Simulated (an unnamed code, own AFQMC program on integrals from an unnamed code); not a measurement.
**N₂H₂ (singlet): AFQMC on the coupled-cluster ladder at distance N1–N2 = 1.698 Å, cc-pVDZ**

Aim: compute N₂H₂ (singlet) with auxiliary-field quantum Monte Carlo on the same integrals as coupled cluster, and set the energies side by side.

Method: cc-pVDZ, frozen cores; program: unnamed code, Gaussian basis, and an in-house AFQMC program on its integrals; all values are calculated.

Plan: PBE (unrestricted); r2SCAN (unrestricted); PBE0 (unrestricted); B3LYP (unrestricted); wB97M-V (unrestricted); B2PLYP (unrestricted); CCSD(T) on RHF; CCSDT(Q) on RHF; Phaseless AFQMC, CISD trial on RHF; UHF; CCSD(T) on UHF; CCSDT(Q) on UHF; Phaseless AFQMC, CISD trial on UHF; Phaseless AFQMC, single-determinant trial on UHF.

19 further runs of the same task are left out: 8 that didn't finish, 11 set aside as unsound or not needed. Runs told in other sessions of the task aren't counted.

## Step 1: The geometry

The geometry derives from a PBE0/def2-TZVP stationary point (not a proven minimum). One bond is set to the value named and the two fragments are kept rigid.

4 atoms, charge 0, spin multiplicity 1.

Atoms are counted from 1 here; the program's logs count them from 0.

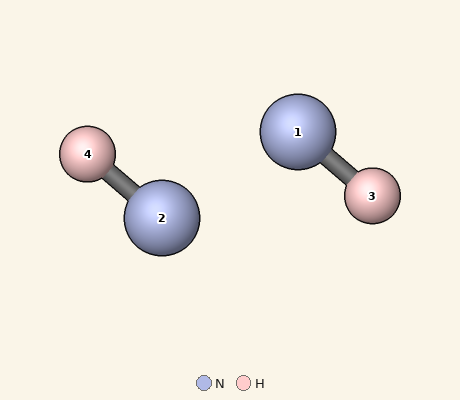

The structure; nitrogen light blue, hydrogen pink; atoms are numbered from 1 in the order of the file.

Coordinates:

```
N     0.00000   -0.26105    0.80787
N     0.00000    0.26105   -0.80787
H     0.00000    0.58787    1.39710
H     0.00000   -0.58787   -1.39710
```

## Step 2: PBE (unrestricted)

The input, in.yaml:

```yaml
crystal:
  periodic: [false, false, false]
  atoms:
    - {symbol: N, position_ang: [0.000000, -0.261049, 0.807870]}
    - {symbol: N, position_ang: [0.000000, 0.261049, -0.807870]}
    - {symbol: H, position_ang: [0.000000, 0.587872, 1.397098]}
    - {symbol: H, position_ang: [0.000000, -0.587872, -1.397098]}
basis:
  gaussian: {orbitals: cc-pVDZ}
magnetization: {spin_polarized: true, initial_magnetization: 0}
hamiltonian: {xc: {name: PBE}}
output: {orbitals: {seedname: orbitals}}
```

Command:

```console
$ dft run in.yaml --threads 1 --pin off --events-out ev --progress --plain --max-ram 1382MiB
```

The log of the run:

```text
Functional definition: PBE
  name "PBE"
  cite "Perdew, Burke & Ernzerhof, Phys. Rev. Lett. 77, 3865 (1996) doi:10.1103/PhysRevLett.77.3865"
  parent pbe
  parameter kappa = 0.804
  parameter beta = 0.06672455060314922
  exchange = pbe_x(kappa = kappa, mu = beta*pi^2/3)
  correlation = pbe_c(beta = beta)
512 factors; their error is unknown
mean field evaluation 1: about -3002.9515 eV, gradient 1.8e1 eV
mean field evaluation 2: about -3002.5261 eV, gradient 2.1e1 eV
mean field evaluation 4: about -3004.4893 eV, gradient 2.2e-1 eV
mean field evaluation 8: about -3004.4682 eV, gradient 4.3e-1 eV
mean field evaluation 16: about -3004.4926 eV, gradient 3.6e-1 eV
mean field evaluation 32: about -3004.4690 eV, gradient 2.1e-6 eV
mean field -3004.49678012 eV, -110.4132201484 hartree, gradient 7.5e-6 eV, S^2 0.255603; 7 other end points of the search recorded, 0 dependent functions left out
reference -3004.49679913 eV, -110.4132208468 hartree; 8, 8 occupied and 30, 30 virtual orbitals, 512 factors
Total energy: -3004.49679913 eV, -110.4132208468 hartree
```

It took 0.99 s on 1 thread of AMD EPYC 9R45 (Zen 5), shared host.

From the report: ⟨S²⟩ of the determinant 0.256 (pure singlet: 0.00).

## Step 3: r2SCAN (unrestricted)

Edit in.yaml of step 2 so:

```diff
@@ -10,3 +10,2 @@
 magnetization: {spin_polarized: true, initial_magnetization: 0}
-hamiltonian: {xc: {name: PBE}}
-output: {orbitals: {seedname: orbitals}}
+hamiltonian: {xc: {name: r2SCAN}}
```

The command is unchanged.

The log of the run:

```text
Functional definition: r2SCAN
  name "r2SCAN"
  cite "Furness, Kaplan, Ning, Perdew & Sun, J. Phys. Chem. Lett. 11, 8208 (2020) doi:10.1021/acs.jpclett.0c02405"
  cite "Furness, Kaplan, Ning, Perdew & Sun, J. Phys. Chem. Lett. 11, 9248 (2020) doi:10.1021/acs.jpclett.0c03077"
  parent r2scan
  parameter k0 = 0.174
  parameter k1 = 0.065
  parameter a1 = 4.9479
  exchange = r2scan_x(k0 = k0, k1 = k1, a1 = a1)
  correlation = r2scan_c
512 factors; their error is unknown
mean field evaluation 1: about -3004.8449 eV, gradient 1.6e1 eV
mean field evaluation 2: about -3004.8874 eV, gradient 1.5e1 eV
mean field evaluation 4: about -3005.9627 eV, gradient 1.2e-1 eV
mean field evaluation 8: about -3005.9464 eV, gradient 2.5e-2 eV
mean field evaluation 16: about -3005.9577 eV, gradient 3.4e-1 eV
mean field evaluation 32: about -3005.0600 eV, gradient 1.6e1 eV
mean field -3006.29116916 eV, -110.4791627295 hartree, gradient 1.5e-5 eV, S^2 0.638753; 5 other end points of the search recorded, 0 dependent functions left out
reference -3006.29117491 eV, -110.4791629407 hartree; 8, 8 occupied and 30, 30 virtual orbitals, 512 factors
Total energy: -3006.29117491 eV, -110.4791629407 hartree
```

Run time: 2 s. Hardware: 1 thread of AMD EPYC 9R45 (Zen 5), shared host.

From the report: ⟨S²⟩ of the determinant 0.639 (pure singlet: 0.00). The determinant of r2SCAN (⟨S²⟩ 0.64) is far from a pure spin state, so its energy mixes those of several spin states; that is harmless only where they are near-degenerate.

## Step 4: PBE0 (unrestricted)

Edit in.yaml of step 3 so:

```diff
@@ -10,2 +10,3 @@
 magnetization: {spin_polarized: true, initial_magnetization: 0}
-hamiltonian: {xc: {name: r2SCAN}}
+hamiltonian: {xc: {name: PBE0}}
+output: {orbitals: {seedname: orbitals}}
```

Launched as before.

The log of the run:

```text
Functional definition: PBE0
  name "PBE0"
  cite "Adamo & Barone, J. Chem. Phys. 110, 6158 (1999) doi:10.1063/1.478522"
  cite "Perdew, Burke & Ernzerhof, Phys. Rev. Lett. 77, 3865 (1996) doi:10.1103/PhysRevLett.77.3865"
  parent pbe
  parameter a = 0.25
  parameter kappa = 0.804
  parameter beta = 0.06672455060314922
  exchange = (1 - a)*pbe_x(kappa = kappa, mu = beta*pi^2/3) + a*exact_x
  correlation = pbe_c(beta = beta)
365 factors; integrals over basis functions are off by at most 1.2e-3 eV
mean field evaluation 1: about -3003.0531 eV, gradient 1.3e1 eV
mean field evaluation 2: about -3003.3186 eV, gradient 1.1e1 eV
mean field evaluation 4: about -3003.8330 eV, gradient 1.0e-1 eV
mean field evaluation 8: about -3003.8315 eV, gradient 1.3e-2 eV
mean field evaluation 16: about -3003.8443 eV, gradient 3.3e-1 eV
mean field evaluation 32: about -3004.2264 eV, gradient 1.1e0 eV
mean field -3004.28068588 eV, -110.4052788316 hartree, gradient 2.2e-5 eV, S^2 0.684362; 6 other end points of the search recorded, 0 dependent functions left out
reference -3004.28069932 eV, -110.4052793253 hartree; 8, 8 occupied and 30, 30 virtual orbitals, 365 factors
Total energy: -3004.28069932 eV, -110.4052793253 hartree
```

Wall time 0.93 s (1 thread of AMD EPYC 9R45 (Zen 5), shared host).

From the report: ⟨S²⟩ of the determinant 0.684 (pure singlet: 0.00). The determinant of PBE0 (⟨S²⟩ 0.68) is far from a pure spin state, so its energy mixes those of several spin states; that is harmless only where they are near-degenerate.

## Step 5: B3LYP (unrestricted)

Edit in.yaml of step 4 so:

```diff
@@ -10,3 +10,2 @@
 magnetization: {spin_polarized: true, initial_magnetization: 0}
-hamiltonian: {xc: {name: PBE0}}
-output: {orbitals: {seedname: orbitals}}
+hamiltonian: {xc: {name: B3LYP}}
```

Launched as before.

The log of the run:

```text
Functional definition: B3LYP
  name "B3LYP"
  cite "Stephens, Devlin, Chabalowski & Frisch, J. Phys. Chem. 98, 11623 (1994) doi:10.1021/j100096a001"
  cite "Becke, Phys. Rev. A 38, 3098 (1988) doi:10.1103/PhysRevA.38.3098"
  cite "Lee, Yang & Parr, Phys. Rev. B 37, 785 (1988) doi:10.1103/PhysRevB.37.785"
  cite "Vosko, Wilk & Nusair, Can. J. Phys. 58, 1200 (1980) doi:10.1139/p80-159"
  parameter a0 = 0.2
  parameter ax = 0.72
  parameter ac = 0.81
  exchange = (1 - a0 - ax)*slater_x + ax*b88_x + a0*exact_x
  correlation = (1 - ac)*vwn_rpa_c + ac*lyp_c
365 factors; integrals over basis functions are off by at most 1.2e-3 eV
mean field evaluation 1: about -3006.4811 eV, gradient 1.5e1 eV
mean field evaluation 2: about -3006.6641 eV, gradient 1.4e1 eV
mean field evaluation 4: about -3007.5479 eV, gradient 1.1e-1 eV
mean field evaluation 8: about -3007.5469 eV, gradient 1.2e-2 eV
mean field evaluation 16: about -3007.5438 eV, gradient 3.4e-1 eV
mean field evaluation 32: about -3007.5481 eV, gradient 8.9e-3 eV
mean field evaluation 64: about -3007.8469 eV, gradient 2.5e-5 eV
mean field -3007.84685411 eV, -110.5363330966 hartree, gradient 2.5e-5 eV, S^2 0.603202; 6 other end points of the search recorded, 0 dependent functions left out
reference -3007.84699919 eV, -110.5363384284 hartree; 8, 8 occupied and 30, 30 virtual orbitals, 365 factors
Total energy: -3007.84699919 eV, -110.5363384284 hartree
```

It took 1.1 s on 1 thread of AMD EPYC 9R45 (Zen 5), shared host.

From the report: ⟨S²⟩ of the determinant 0.603 (pure singlet: 0.00). The determinant of B3LYP (⟨S²⟩ 0.60) is far from a pure spin state, so its energy mixes those of several spin states; that is harmless only where they are near-degenerate.

## Step 6: wB97M-V (unrestricted)

Edit in.yaml of step 5 so:

```diff
@@ -10,2 +10,3 @@
 magnetization: {spin_polarized: true, initial_magnetization: 0}
-hamiltonian: {xc: {name: B3LYP}}
+hamiltonian: {xc: {name: wB97M-V}}
+output: {orbitals: {seedname: orbitals}}
```

Launched as before.

The log of the run:

```text
Functional definition: wB97M-V
  name "wB97M-V"
  cite "Mardirossian & Head-Gordon, J. Chem. Phys. 144, 214110 (2016) doi:10.1063/1.4952647"
  cite "Becke, J. Chem. Phys. 107, 8554 (1997) doi:10.1063/1.475007"
  cite "Vydrov & Van Voorhis, J. Chem. Phys. 133, 244103 (2010) doi:10.1063/1.3521275"
  # Of w^i u^j: cxij and so on, Table III.
  parameter omega = 0.3/bohr
  parameter cx = 0.15
  parameter cx01 = 1.007
  parameter cx10 = 0.259
  parameter css00 = 0.443
  parameter css04 = -1.437
  parameter css10 = -4.535
  parameter css20 = -3.390
  parameter css43 = 4.278
  parameter cos00 = 1.000
  parameter cos10 = 1.358
  parameter cos20 = 2.924
  parameter cos21 = -8.812
  parameter cos60 = -1.390
  parameter cos61 = 9.142
  parameter b = 6.0
  parameter c = 0.01
  gx(w, u) = 1 - cx + cx01*u + cx10*w
  gss(w, u) = css00 + css04*u^4 + css10*w + css20*w^2 + css43*w^4*u^3
  gos(w, u) = cos00 + cos10*w + (cos20 + cos21*u)*w^2 + (cos60 + cos61*u)*w^6
  exchange = spin_sum(e_x_unif_sr(omega)*gx(b97_w, b97_u_x)) + cx*exact_x_sr(omega) + exact_x_lr(omega)
  correlation = spin_sum(e_c_pw_mod_same_spin*gss(b97_w, b97_u_same))
      + integral(e_c_pw_mod_opposite_spin*gos(b97_w_opposite, b97_u_opposite)) + vv10(b, c)
365 factors; integrals over basis functions are off by at most 1.2e-3 eV
100 factors; integrals over basis functions are off by at most 5.1e-6 eV
mean field evaluation 1: about -3005.6249 eV, gradient 1.1e1 eV
mean field evaluation 2: about -3006.0394 eV, gradient 5.1e0 eV
mean field evaluation 4: about -3006.1496 eV, gradient 1.1e-1 eV
mean field evaluation 8: about -3006.1496 eV, gradient 1.2e-3 eV
mean field evaluation 16: about -3006.3963 eV, gradient 1.6e0 eV
mean field evaluation 32: about -3006.4842 eV, gradient 1.7e-2 eV
mean field -3006.48417786 eV, -110.4862556683 hartree, gradient 6.7e-5 eV, S^2 0.638643; 4 other end points of the search recorded, 0 dependent functions left out
reference -3006.48419985 eV, -110.4862564762 hartree; 8, 8 occupied and 30, 30 virtual orbitals, 365 factors
Total energy: -3006.48419985 eV, -110.4862564762 hartree
```

Wall time 2.6 s (1 thread of AMD EPYC 9R45 (Zen 5), shared host).

From the report: ⟨S²⟩ of the determinant 0.639 (pure singlet: 0.00). The determinant of wB97M-V (⟨S²⟩ 0.64) is far from a pure spin state, so its energy mixes those of several spin states; that is harmless only where they are near-degenerate.

## Step 7: B2PLYP (unrestricted)

Edit in.yaml of step 6 so:

```diff
@@ -10,3 +10,3 @@
 magnetization: {spin_polarized: true, initial_magnetization: 0}
-hamiltonian: {xc: {name: wB97M-V}}
-output: {orbitals: {seedname: orbitals}}
+hamiltonian: {xc: {name: B2PLYP}}
+correlation: {electrons: outside_noble_gas}
```

The command is unchanged.

The log of the run:

```text
Functional definition: B2PLYP
  name "B2PLYP"
  cite "Grimme, J. Chem. Phys. 124, 034108 (2006) doi:10.1063/1.2148954"
  cite "Becke, Phys. Rev. A 38, 3098 (1988) doi:10.1103/PhysRevA.38.3098"
  cite "Lee, Yang & Parr, Phys. Rev. B 37, 785 (1988) doi:10.1103/PhysRevB.37.785"
  parameter a = 0.53
  parameter c = 0.27
  exchange = (1 - a)*b88_x + a*exact_x
  correlation = (1 - c)*lyp_c + c*(mp2_os + mp2_ss)
365 factors; integrals over basis functions are off by at most 1.2e-3 eV
mean field evaluation 1: about -3000.4930 eV, gradient 1.1e1 eV
mean field evaluation 2: about -3000.4927 eV, gradient 1.1e1 eV
mean field evaluation 4: about -3000.9940 eV, gradient 6.6e-1 eV
mean field evaluation 8: about -3000.9968 eV, gradient 5.5e-3 eV
mean field evaluation 16: about -3001.3177 eV, gradient 2.0e0 eV
mean field evaluation 32: about -3002.1466 eV, gradient 5.9e-1 eV
mean field evaluation 64: about -3002.1505 eV, gradient 1.1e-6 eV
mean field -3002.15049700 eV, -110.3269958339 hartree, gradient 1.1e-6 eV, S^2 0.864833; 5 other end points of the search recorded, 0 dependent functions left out
2 core orbitals not correlated: weight in the atoms' cores, before any rotation towards them, 1.000 or more for the frozen orbitals, at most 0.000 for the correlated occupied ones
reference -3002.15058690 eV, -110.3269991377 hartree; 6, 6 occupied and 30, 30 virtual orbitals, 365 factors
second order -9.72467047 eV of doubles, -0.00000000 eV of singles
Total energy: -3004.77624792 eV, -110.4234904006 hartree
```

Run time: 1 s. Hardware: 1 thread of AMD EPYC 9R45 (Zen 5), shared host.

From the report: ⟨S²⟩ of the determinant 0.865 (pure singlet: 0.00). The determinant of B2PLYP (⟨S²⟩ 0.86) is far from a pure spin state, so its energy mixes those of several spin states; that is harmless only where they are near-degenerate.

## Step 8: CCSD(T) on RHF

Edit in.yaml of step 7 so:

```diff
@@ -9,4 +9,3 @@
   gaussian: {orbitals: cc-pVDZ}
-magnetization: {spin_polarized: true, initial_magnetization: 0}
-hamiltonian: {xc: {name: B2PLYP}}
-correlation: {electrons: outside_noble_gas}
+magnetization: {spin_polarized: false}
+correlation: {method: ccsd_t, electrons: outside_noble_gas, hamiltonian_folder: ham}
```

Launched as before.

The log of the run:

```text
Functional definition: HF
  name "HF"
  cite "Fock, Z. Phys. 61, 126 (1930) doi:10.1007/BF01340294"
  parent pbe
  exchange = exact_x
  correlation = 0
365 factors; integrals over basis functions are off by at most 1.2e-3 eV
mean field evaluation 1: about -2988.1040 eV, gradient 1.3e1 eV
mean field evaluation 2: about -2988.1055 eV, gradient 1.3e1 eV
mean field evaluation 4: about -2988.6811 eV, gradient 1.0e0 eV
mean field evaluation 8: about -2988.6876 eV, gradient 9.6e-5 eV
mean field evaluation 16: about -2988.6853 eV, gradient 1.0e-1 eV
mean field evaluation 32: about -2985.6109 eV, gradient 2.7e-1 eV
mean field -2988.68764227 eV, -109.8322450481 hartree, gradient 1.2e-6 eV, S^2 0.000000; 3 other end points of the search recorded, 0 dependent functions left out; unrestricted orbitals would lower it
determinant -2988.68764227 eV, -109.8322450481 hartree, with singles and doubles -2999.89562049 eV, -110.2441306506 hartree
determinant -2985.61176587 eV, -109.7192086755 hartree, with singles and doubles -2994.67706916 eV, -110.0523524266 hartree
mean field evaluation 64: about -2988.6876 eV, gradient 1.2e-4 eV
mean field evaluation 96: about -2988.1036 eV, gradient 9.5e0 eV
unrestricted determinant -2991.43408998 eV, -109.9331751400 hartree, S^2 1.1802
2 core orbitals not correlated: weight in the atoms' cores, before any rotation towards them, 1.000 or more for the frozen orbitals, at most 0.000 for the correlated occupied ones
reference -2988.68764227 eV, -109.8322450481 hartree; 6, 6 occupied and 30, 30 virtual orbitals, 365 factors
second order -11.37637199 eV of doubles, -0.00000000 eV of singles
cycle   1  -10.34118042 eV  change   -1.5e-1 eV  update   1.1e-1
cycle   2  -10.89027887 eV  change   -5.5e-1 eV  update   4.9e-2
cycle   3  -11.13094968 eV  change   -2.4e-1 eV  update   2.9e-2
cycle   4  -11.20388085 eV  change   -7.3e-2 eV  update   1.3e-2
cycle   5  -11.20797619 eV  change   -4.1e-3 eV  update   3.6e-3
cycle   6  -11.21104676 eV  change   -3.1e-3 eV  update   1.1e-3
cycle   7  -11.21290847 eV  change   -1.9e-3 eV  update   3.9e-4
cycle   8  -11.21231034 eV  change    6.0e-4 eV  update   1.3e-4
cycle   9  -11.21254896 eV  change   -2.4e-4 eV  update   5.4e-5
cycle  10  -11.21260953 eV  change   -6.1e-5 eV  update   2.1e-5
cycle  11  -11.21259159 eV  change    1.8e-5 eV  update   9.5e-6
cycle  12  -11.21259463 eV  change   -3.0e-6 eV  update   4.3e-6
cycle  13  -11.21258916 eV  change    5.5e-6 eV  update   1.9e-6
perturbative correction -0.72631144 eV, -0.0266914532 hartree
WARN: the results are in doubt because among natural orbitals full CI differs from the method by -0.136 eV
Total energy: -3000.62654287 eV, -110.2709915528 hartree
In doubt: among natural orbitals full CI differs from the method by -0.136 eV
```

Wall time 0.57 s (1 thread of AMD EPYC 9R45 (Zen 5), shared host).

From the report: correlation -11.9389 eV; T1 0.022; largest double amplitude 0.30. The program marks this result as in doubt; its last lines say why.

This run also writes the integrals to the folder ham.

## Step 9: CCSDT(Q) on RHF

Edit in.yaml of step 8 so:

```diff
@@ -10,2 +10,2 @@
 magnetization: {spin_polarized: false}
-correlation: {method: ccsd_t, electrons: outside_noble_gas, hamiltonian_folder: ham}
+correlation: {method: ccsdt_q, electrons: outside_noble_gas}
```

Same command.

The log of the run:

```text
Functional definition: HF
  name "HF"
  cite "Fock, Z. Phys. 61, 126 (1930) doi:10.1007/BF01340294"
  parent pbe
  exchange = exact_x
  correlation = 0
701 factors; integrals over basis functions are off by at most 1.2e-7 eV
mean field evaluation 1: about -2988.1040 eV, gradient 1.3e1 eV
mean field evaluation 2: about -2988.1055 eV, gradient 1.3e1 eV
mean field evaluation 4: about -2988.6811 eV, gradient 1.0e0 eV
mean field evaluation 8: about -2988.6876 eV, gradient 9.6e-5 eV
mean field evaluation 16: about -2988.6853 eV, gradient 1.0e-1 eV
mean field evaluation 32: about -2985.6111 eV, gradient 2.7e-1 eV
mean field -2988.68764632 eV, -109.8322451972 hartree, gradient 2.0e-6 eV, S^2 0.000000; 3 other end points of the search recorded, 0 dependent functions left out; unrestricted orbitals would lower it
determinant -2988.68764632 eV, -109.8322451972 hartree, with singles and doubles -2999.89562436 eV, -110.2441307929 hartree
determinant -2985.61182344 eV, -109.7192107909 hartree, with singles and doubles -2994.67711863 eV, -110.0523542447 hartree
mean field evaluation 64: about -2988.6876 eV, gradient 9.4e-5 eV
mean field evaluation 96: about -2991.4341 eV, gradient 2.4e-4 eV
unrestricted determinant -2991.43411708 eV, -109.9331761358 hartree, S^2 1.1802
2 core orbitals not correlated: weight in the atoms' cores, before any rotation towards them, 1.000 or more for the frozen orbitals, at most 0.000 for the correlated occupied ones
reference -2988.68764632 eV, -109.8322451972 hartree; 6, 6 occupied and 30, 30 virtual orbitals, 701 factors
second order -11.37641314 eV of doubles, -0.00000000 eV of singles
cycle   1  -10.34118132 eV  change   -1.5e-1 eV  update   1.3e-1
cycle   2  -11.46769174 eV  change    -1.1e0 eV  update   7.6e-2
cycle   3  -11.42675209 eV  change    4.1e-2 eV  update   4.0e-2
cycle   4  -11.86506518 eV  change   -4.4e-1 eV  update   3.0e-2
cycle   5  -11.88247071 eV  change   -1.7e-2 eV  update   1.2e-2
cycle   6  -11.88083658 eV  change    1.6e-3 eV  update   5.8e-3
cycle   7  -11.91408644 eV  change   -3.3e-2 eV  update   2.8e-3
cycle   8  -11.90722709 eV  change    6.9e-3 eV  update   1.1e-3
cycle   9  -11.90416960 eV  change    3.1e-3 eV  update   5.2e-4
cycle  10  -11.90723594 eV  change   -3.1e-3 eV  update   3.0e-4
cycle  11  -11.90700731 eV  change    2.3e-4 eV  update   1.4e-4
cycle  12  -11.90689739 eV  change    1.1e-4 eV  update   7.6e-5
cycle  13  -11.90696067 eV  change   -6.3e-5 eV  update   4.4e-5
cycle  14  -11.90707338 eV  change   -1.1e-4 eV  update   2.6e-5
cycle  15  -11.90702935 eV  change    4.4e-5 eV  update   1.5e-5
cycle  16  -11.90703444 eV  change   -5.1e-6 eV  update   7.9e-6
cycle  17  -11.90704522 eV  change   -1.1e-5 eV  update   4.8e-6
cycle  18  -11.90703989 eV  change    5.3e-6 eV  update   2.6e-6
cycle  19  -11.90703284 eV  change    7.1e-6 eV  update   1.1e-6
cycle  20  -11.90703556 eV  change   -2.7e-6 eV  update   4.7e-7
cycle  21  -11.90703442 eV  change    1.1e-6 eV  update   2.8e-7
cycle  22  -11.90703523 eV  change   -8.0e-7 eV  update   1.5e-7
perturbative correction -0.15081838 eV, -0.0055424731 hartree
WARN: these amplitudes may be one of several solutions (largest doubles amplitude 0.36, level shift 3.23 eV)
Total energy: -3000.74549993 eV, -110.2753631439 hartree
```

It took 6 s on 1 thread of AMD EPYC 9R45 (Zen 5), shared host; peak memory 0.26 GiB.

From the report: correlation -12.0579 eV; T1 0.022; largest double amplitude 0.36. The report flags that the cluster equations may have other roots.

(Part 1 of 2 ends here.)
